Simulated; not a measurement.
# Atoms in Na₃AgO₂

Na₃AgO₂, orthorhombic, space group Ibam (No. 72); a = 5.331 Å, b = 10.643 Å and c = 5.773 Å. This is the relaxed structure, by LDA.

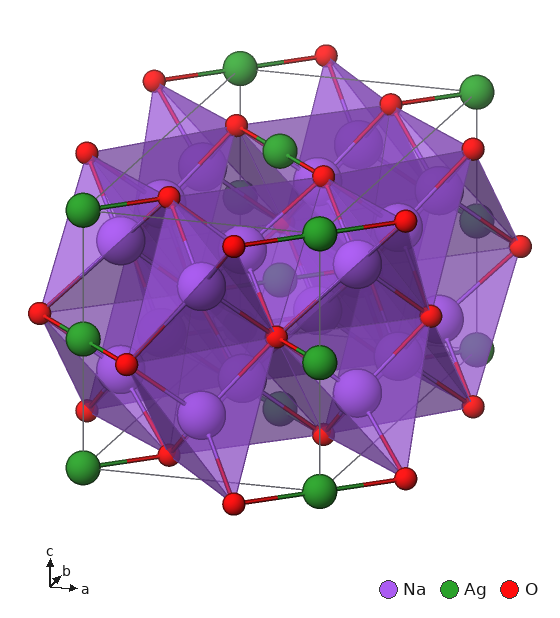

The Na atoms sit inside the shaded polyhedra. Thin lines mark the conventional cell. Atoms beyond the cell are drawn where they complete the neighbours of those inside.

Around each Na lie four O, at the corners of a distorted tetrahedron, 2.31–2.37 Å away. Each Ag has two O neighbours, 2.05 Å away, in a straight line. The NaO₄ tetrahedra share edges and corners with one another. Each O is bound to one Ag and six Na. The bonds link all atoms into one three-dimensional net.

With 4 formula units in a cell of 327.5 Å³ the density is 4.24 g/cm³. The relaxed cell's volume is 7.4 % smaller than the measured one.

The run (cell relaxation, LDA, Na3AgO2, 12 atoms, k-mesh 7×7×7, cutoff 420 eV) took 69 s on 4 threads of Arm Neoverse V1, shared host.
